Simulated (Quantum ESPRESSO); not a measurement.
**Tuning a hybrid functional on MgO (Periclase)**

Aim: the gap of MgO (Periclase) for a series of mixing parameters, and the slope.

Main program and level: Quantum ESPRESSO 7.5; DFT PBE, scalar-relativistic, plane waves, PseudoDojo norm-conserving pseudopotentials, table sr-pbe-0.4.1-standard, in the first sound run; inputs show where later runs differ.

The database entry behind the starting cell differs from later determinations by our own check (about 0.1 % long), so it need not match the best structure at ambient conditions.

### Step 1. Starting point

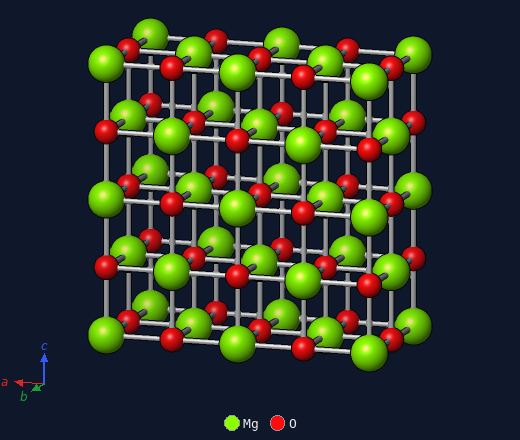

The cell as given, from a free direction (magnesium green, oxygen red). 2×1×2 cells are drawn. This picture shows the conventional cell, with its axes. Some periodic images of atoms are drawn too.

### Step 2. Ground state

The semilocal ground state, on a finer mesh, as the point of departure.

The input, scf.in:

```
&CONTROL
  calculation = 'scf'
  prefix      = 'x'
  outdir      = './tmp'
  pseudo_dir  = './pseudo'
  tprnfor     = .true.
  tstress     = .true.
/
&SYSTEM
  ibrav       = 0
  nat         = 2
  ntyp        = 2
  ecutwfc     = 84.0
  occupations = 'fixed'
  nbnd        = 10
/
&ELECTRONS
  conv_thr         = 1.0d-12
  mixing_beta      = 0.7
  electron_maxstep = 100
/
ATOMIC_SPECIES
 Mg     24.3050  Mg.upf
 O      15.9990  O.upf
CELL_PARAMETERS angstrom
     0.000000000    2.108500000    2.108500000
     2.108500000    0.000000000    2.108500000
     2.108500000    2.108500000    0.000000000
ATOMIC_POSITIONS crystal
 Mg     0.000000000   0.000000000   0.000000000
 O      0.500000000   0.500000000   0.500000000
K_POINTS automatic
 10 10 10 0 0 0
```

On the command line:

```sh
OMP_NUM_THREADS=1 mpirun -n 4 pw.x -nk 4 -in scf.in > scf.out
```

The program printed:

```text
Program PWSCF v.7.5

     This program is part of the open-source Quantum ESPRESSO suite
     for quantum simulation of materials; please cite
         "P. Giannozzi et al., J. Phys.:Condens. Matter 21 395502 (2009);
         "P. Giannozzi et al., J. Phys.:Condens. Matter 29 465901 (2017);
         "P. Giannozzi et al., J. Chem. Phys. 152 154105 (2020);
     in publications or presentations arising from this work. More details at

     Message from routine setup:
     using ibrav=0 with symmetry is DISCOURAGED, use correct ibrav instead

     G-vector sticks info
     --------------------
     sticks:   dense  smooth     PW     G-vecs:    dense   smooth      PW
     Sum         745     745    223                13323    13323    2229

     Using Slab Decomposition

     bravais-lattice index     =            0
     lattice parameter (alat)  =       5.6349  a.u.
     unit-cell volume          =     126.5166 (a.u.)^3
     number of atoms/cell      =            2
     number of atomic types    =            2
     number of electrons       =        16.00
     number of Kohn-Sham states=           10
     kinetic-energy cutoff     =      84.0000  Ry
     charge density cutoff     =     336.0000  Ry
     scf convergence threshold =      1.0E-12
     mixing beta               =       0.7000
     number of iterations used =            8  plain     mixing
     Exchange-correlation= PBE
                           (   1   4   3   4   0   0   0)

     celldm(1)=   5.634916  celldm(2)=   0.000000  celldm(3)=   0.000000
     celldm(4)=   0.000000  celldm(5)=   0.000000  celldm(6)=   0.000000

     crystal axes: (cart. coord. in units of alat)
               a(1) = (   0.000000   0.707107   0.707107 )
               a(2) = (   0.707107   0.000000   0.707107 )
               a(3) = (   0.707107   0.707107   0.000000 )

     reciprocal axes: (cart. coord. in units 2 pi/alat)
               b(1) = ( -0.707107  0.707107  0.707107 )
               b(2) = (  0.707107 -0.707107  0.707107 )
               b(3) = (  0.707107  0.707107 -0.707107 )

     PseudoPot. # 1 for Mg read from file:
     ./pseudo/Mg.upf
     Pseudo is Norm-conserving, Zval = 10.0
     Using radial grid of 1510 points,  4 beta functions with:
                l(1) =   0
                l(2) =   0
                l(3) =   1
                l(4) =   1

     PseudoPot. # 2 for O  read from file:
     ./pseudo/O.upf
     Pseudo is Norm-conserving + core correction, Zval =  6.0
     Using radial grid of  936 points,  5 beta functions with:
                l(1) =   0
                l(2) =   0
                l(3) =   1
                l(4) =   1
                l(5) =   2

     atomic species   valence    mass     pseudopotential
     Mg               10.00    24.30500     Mg( 1.00)
     O                 6.00    15.99900     O ( 1.00)

     48 Sym. Ops., with inversion, found

   Cartesian axes

     site n.     atom                  positions (alat units)
         1        Mg     tau(   1) = (   0.0000000   0.0000000   0.0000000  )
         2        O      tau(   2) = (   0.7071068   0.7071068   0.7071068  )

     number of k points=    47
                       cart. coord. in units 2pi/alat
        k(    1) = (   0.0000000   0.0000000   0.0000000), wk =   0.0020000
        k(    2) = (   0.0707107   0.0707107  -0.0707107), wk =   0.0160000
        k(    3) = (   0.1414214   0.1414214  -0.1414214), wk =   0.0160000
        k(    4) = (   0.2121320   0.2121320  -0.2121320), wk =   0.0160000
        k(    5) = (   0.2828427   0.2828427  -0.2828427), wk =   0.0160000
        k(    6) = (  -0.3535534  -0.3535534   0.3535534), wk =   0.0080000
        k(    7) = (   0.1414214  -0.0000000   0.0000000), wk =   0.0120000
        k(    8) = (   0.2121320   0.0707107  -0.0707107), wk =   0.0480000
        k(    9) = (   0.2828427   0.1414214  -0.1414214), wk =   0.0480000
        k(   10) = (   0.3535534   0.2121320  -0.2121320), wk =   0.0480000
        k(   11) = (  -0.2828427  -0.4242641   0.4242641), wk =   0.0480000
        k(   12) = (  -0.2121320  -0.3535534   0.3535534), wk =   0.0480000
        k(   13) = (  -0.1414214  -0.2828427   0.2828427), wk =   0.0480000
        k(   14) = (  -0.0707107  -0.2121320   0.2121320), wk =   0.0480000
        k(   15) = (   0.0000000  -0.1414214   0.1414214), wk =   0.0240000
        k(   16) = (   0.2828427  -0.0000000   0.0000000), wk =   0.0120000
[...]
k(   40) = (   0.0000000  -0.2828427   0.4242641), wk =   0.0480000
        k(   41) = (  -0.1414214  -0.5656854   0.7071068), wk =   0.0480000
        k(   42) = (  -0.0707107  -0.4949747   0.6363961), wk =   0.0960000
        k(   43) = (   0.0000000  -0.4242641   0.5656854), wk =   0.0480000
        k(   44) = (  -0.7071068   0.1414214   0.0000000), wk =   0.0240000
        k(   45) = (  -0.1414214  -0.4242641   0.7071068), wk =   0.0480000
        k(   46) = (  -0.0707107  -0.3535534   0.6363961), wk =   0.0480000
        k(   47) = (  -0.7071068   0.2828427   0.0000000), wk =   0.0240000

     Dense  grid:    13323 G-vectors     FFT dimensions: (  36,  36,  36)

     Initial potential from superposition of free atoms

     starting charge      15.9992, renormalised to      16.0000
     Starting wfcs are    9 randomized atomic wfcs +    1 random wfcs

     per-process dynamical memory:    15.3 Mb

     Self-consistent Calculation

     iteration #  1     ecut=    84.00 Ry     beta= 0.70
     Davidson diagonalization with overlap
     ethr =  1.00E-02,  avg # of iterations =  4.1

     total energy              =    -151.93384483 Ry
     estimated scf accuracy    <       0.39138316 Ry

     iteration #  2     ecut=    84.00 Ry     beta= 0.70
     Davidson diagonalization with overlap
     ethr =  2.45E-03,  avg # of iterations =  2.2

     total energy              =    -152.04072156 Ry
     estimated scf accuracy    <       0.32987679 Ry

     iteration #  3     ecut=    84.00 Ry     beta= 0.70
     Davidson diagonalization with overlap
     ethr =  2.06E-03,  avg # of iterations =  2.1

     total energy              =    -152.10189035 Ry
     estimated scf accuracy    <       0.00150847 Ry

     iteration #  4     ecut=    84.00 Ry     beta= 0.70
     Davidson diagonalization with overlap
     ethr =  9.43E-06,  avg # of iterations =  3.1

     total energy              =    -152.10211727 Ry
     estimated scf accuracy    <       0.00045370 Ry

     iteration #  5     ecut=    84.00 Ry     beta= 0.70
     Davidson diagonalization with overlap
     ethr =  2.84E-06,  avg # of iterations =  2.0

     total energy              =    -152.10216783 Ry
[...]
Davidson diagonalization with overlap
     ethr =  1.00E-13,  avg # of iterations =  1.0

     total energy              =    -152.10217194 Ry
     estimated scf accuracy    <          5.2E-12 Ry

     iteration # 14     ecut=    84.00 Ry     beta= 0.70
     Davidson diagonalization with overlap
     ethr =  1.00E-13,  avg # of iterations =  1.0

     total energy              =    -152.10217194 Ry
     estimated scf accuracy    <          1.8E-12 Ry

     iteration # 15     ecut=    84.00 Ry     beta= 0.70
     Davidson diagonalization with overlap
     ethr =  1.00E-13,  avg # of iterations =  1.0

     total energy              =    -152.10217194 Ry
     estimated scf accuracy    <          1.1E-12 Ry

     iteration # 16     ecut=    84.00 Ry     beta= 0.70
     Davidson diagonalization with overlap
     ethr =  1.00E-13,  avg # of iterations =  1.0

     End of self-consistent calculation

          k = 0.0000 0.0000 0.0000 (  1639 PWs)   bands (ev):

   -64.3572 -31.1100 -31.1100 -31.1100  -9.1596   8.0108   8.0108   8.0108
    12.7441  23.9490

          k = 0.0707 0.0707-0.0707 (  1648 PWs)   bands (ev):

   -64.3564 -31.1181 -31.1108 -31.1108  -9.0515   7.3670   7.9454   7.9454
    13.3672  22.6577

          k = 0.1414 0.1414-0.1414 (  1654 PWs)   bands (ev):

   -64.3543 -31.1392 -31.1130 -31.1130  -8.7546   6.0595   7.7794   7.7794
    14.5587  21.1064

          k = 0.2121 0.2121-0.2121 (  1637 PWs)   bands (ev):

   -64.3517 -31.1652 -31.1156 -31.1156  -8.3549   4.7498   7.5840   7.5840
    15.5017  20.3777

          k = 0.2828 0.2828-0.2828 (  1646 PWs)   bands (ev):

   -64.3495 -31.1860 -31.1178 -31.1178  -7.9979   3.7924   7.4328   7.4328
    15.8694  20.4298

          k =-0.3536-0.3536 0.3536 (  1676 PWs)   bands (ev):

   -64.3487 -31.1940 -31.1186 -31.1186  -7.8517   3.4380   7.3766   7.3766
    15.9226  20.5833

          k = 0.1414-0.0000 0.0000 (  1643 PWs)   bands (ev):

   -64.3561 -31.1176 -31.1126 -31.1126  -9.0167   7.3016   7.8606   7.8606
    13.5682  22.2981

          k = 0.2121 0.0707-0.0707 (  1647 PWs)   bands (ev):

   -64.3544 -31.1332 -31.1156 -31.1141  -8.7863   6.3401   7.6828   7.7081
    14.5651  21.0284

          k = 0.2828 0.1414-0.1414 (  1636 PWs)   bands (ev):

   -64.3520 -31.1567 -31.1186 -31.1167  -8.4244   5.1412   7.4727   7.4867
    15.6402  20.1950

          k = 0.3536 0.2121-0.2121 (  1639 PWs)   bands (ev):

   -64.3497 -31.1784 -31.1205 -31.1202  -8.0536   4.1382   7.2213   7.3449
    16.2336  20.1683

          k =-0.2828-0.4243 0.4243 (  1653 PWs)   bands (ev):

   -64.3485 -31.1901 -31.1232 -31.1205  -7.8337   3.6128   7.0465   7.3038
    16.3778  20.4598

          k =-0.2121-0.3536 0.3536 (  1648 PWs)   bands (ev):

   -64.3487 -31.1875 -31.1244 -31.1186  -7.8806   3.7262   7.0061   7.3764
    16.3700  20.4083

          k =-0.1414-0.2828 0.2828 (  1644 PWs)   bands (ev):

   -64.3504 -31.1717 -31.1234 -31.1156  -8.1680   4.4391   7.1179   7.5403
    16.1179  20.1741

          k =-0.0707-0.2121 0.2121 (  1645 PWs)   bands (ev):

   -64.3529 -31.1489 -31.1202 -31.1127  -8.5526   5.5290   7.3621   7.7397
    15.3072  20.5017

          k = 0.0000-0.1414 0.1414 (  1649 PWs)   bands (ev):

   -64.3551 -31.1283 -31.1154 -31.1108  -8.8815   6.6559   7.6843   7.8977
    14.1616  21.5640

          k = 0.2828-0.0000 0.0000 (  1632 PWs)   bands (ev):

   -64.3533 -31.1367 -31.1196 -31.1196  -8.6386   6.0113   7.4949   7.4949
    15.2129  20.1587

          k = 0.3536 0.0707-0.0707 (  1647 PWs)   bands (ev):

[...]
k = 0.4243 0.1414-0.1414 (  1644 PWs)   bands (ev):

[...]
k =-0.2121-0.4950 0.4950 (  1645 PWs)   bands (ev):

[...]
k =-0.1414-0.4243 0.4243 (  1631 PWs)   bands (ev):

[...]
k =-0.0707-0.3536 0.3536 (  1645 PWs)   bands (ev):

[...]
k = 0.0000-0.2828 0.2828 (  1652 PWs)   bands (ev):

[...]
k = 0.4243 0.0000-0.0000 (  1652 PWs)   bands (ev):

[...]
k = 0.4950 0.0707-0.0707 (  1649 PWs)   bands (ev):

[...]
k =-0.1414-0.5657 0.5657 (  1649 PWs)   bands (ev):

[...]
k =-0.0707-0.4950 0.4950 (  1652 PWs)   bands (ev):

[...]
k =-0.0000-0.4243 0.4243 (  1642 PWs)   bands (ev):

[...]
k = 0.5657-0.0000 0.0000 (  1652 PWs)   bands (ev):

[...]
k =-0.0707-0.6364 0.6364 (  1646 PWs)   bands (ev):

[...]
k = 0.0000-0.5657 0.5657 (  1650 PWs)   bands (ev):

[...]
k =-0.7071 0.0000 0.0000 (  1660 PWs)   bands (ev):

[...]
k = 0.2828 0.1414 0.0000 (  1648 PWs)   bands (ev):

[...]
k = 0.3536 0.2121-0.0707 (  1636 PWs)   bands (ev):

[...]
k =-0.2828-0.4243 0.5657 (  1643 PWs)   bands (ev):

[...]
k =-0.2121-0.3536 0.4950 (  1642 PWs)   bands (ev):

[...]
k = 0.4243 0.1414-0.0000 (  1651 PWs)   bands (ev):

[...]
k =-0.2121-0.4950 0.6364 (  1650 PWs)   bands (ev):

[...]
k =-0.1414-0.4243 0.5657 (  1643 PWs)   bands (ev):

[...]
k =-0.0707-0.3536 0.4950 (  1641 PWs)   bands (ev):

[...]
k = 0.0000-0.2828 0.4243 (  1646 PWs)   bands (ev):

   -64.3485 -31.1691 -31.1414 -31.1216  -7.9068   4.5441   6.1003   7.2215
    17.7015  19.5552

          k =-0.1414-0.5657 0.7071 (  1658 PWs)   bands (ev):

   -64.3469 -31.1738 -31.1393 -31.1347  -7.7387   4.3033   6.4438   6.7095
    18.0825  18.2990

          k =-0.0707-0.4950 0.6364 (  1647 PWs)   bands (ev):

   -64.3462 -31.1720 -31.1487 -31.1353  -7.6175   4.4279   5.7913   6.6363
    18.3302  19.3226

          k = 0.0000-0.4243 0.5657 (  1649 PWs)   bands (ev):

   -64.3463 -31.1626 -31.1613 -31.1316  -7.6064   4.8970   5.0243   6.7713
    18.6687  20.1566

          k =-0.7071 0.1414 0.0000 (  1644 PWs)   bands (ev):

   -64.3460 -31.1771 -31.1422 -31.1388  -7.6072   4.1771   6.3198   6.5325
    17.8046  18.5673

          k =-0.1414-0.4243 0.7071 (  1634 PWs)   bands (ev):

   -64.3466 -31.1692 -31.1497 -31.1329  -7.6597   4.5668   5.6726   6.6514
    19.0633  19.1930

          k =-0.0707-0.3536 0.6364 (  1642 PWs)   bands (ev):

   -64.3462 -31.1653 -31.1557 -31.1356  -7.5950   4.8086   5.2805   6.5076
    19.2146  19.7855

          k =-0.7071 0.2828 0.0000 (  1640 PWs)   bands (ev):

   -64.3459 -31.1663 -31.1529 -31.1399  -7.5721   4.7224   5.5200   6.3021
    19.0530  19.8425

     highest occupied, lowest unoccupied level (ev):     8.0108   12.7441

!    total energy              =    -152.10217194 Ry
     estimated scf accuracy    <          2.3E-15 Ry

     The total energy is the sum of the following terms:
     one-electron contribution =     -74.52950440 Ry
     hartree contribution      =      41.57522104 Ry
     xc contribution           =     -24.49215409 Ry
     ewald contribution        =     -94.65573450 Ry

     convergence has been achieved in  16 iterations

     Forces acting on atoms (cartesian axes, Ry/au):

     atom    1 type  1   force =     0.00000000    0.00000000   -0.00000000
     atom    2 type  2   force =    -0.00000000   -0.00000000    0.00000000

     Total force =     0.000000     Total SCF correction =     0.000000

     Computing stress (Cartesian axis) and pressure

          total   stress  (Ry/bohr**3)                   (kbar)     P=       39.46
   0.00026827  -0.00000000  -0.00000000           39.46       -0.00       -0.00
  -0.00000000   0.00026827  -0.00000000           -0.00       39.46       -0.00
  -0.00000000  -0.00000000   0.00026827           -0.00       -0.00       39.46

     Writing all to output data dir ./tmp/x.save/ :
     XML data file, charge density, pseudopotentials, collected wavefunctions

   JOB DONE.
```

The job ended after 6.4 s (4 MPI ranks of Arm Neoverse V1, shared host; peak memory 0.08 GiB).

This step gave:

```yaml
free_energy: -2069.4555 eV
energy_per_atom: -1034.7277 eV
volume_per_atom: 9.374 Å³
pressure: 3.946 GPa
gap_on_the_ground_state_mesh: 4.733 eV
```

At this level the gap is 4.73 eV on the k-mesh of the self-consistent run, which can miss the band edges.

[end of part 1 of 3]

[Launcher and loader lines and one remark on files are left out of these logs.]

[Logs are printed without paths, hosts, clocks, repeated set-up lines and the standing remarks that a program may print on its own settings, such as how far it seeks lower states.]

[Hosts, paths, dates, database ids (printed as entryN), source tags and the programs' standing remarks are cut or masked in the printed files.]
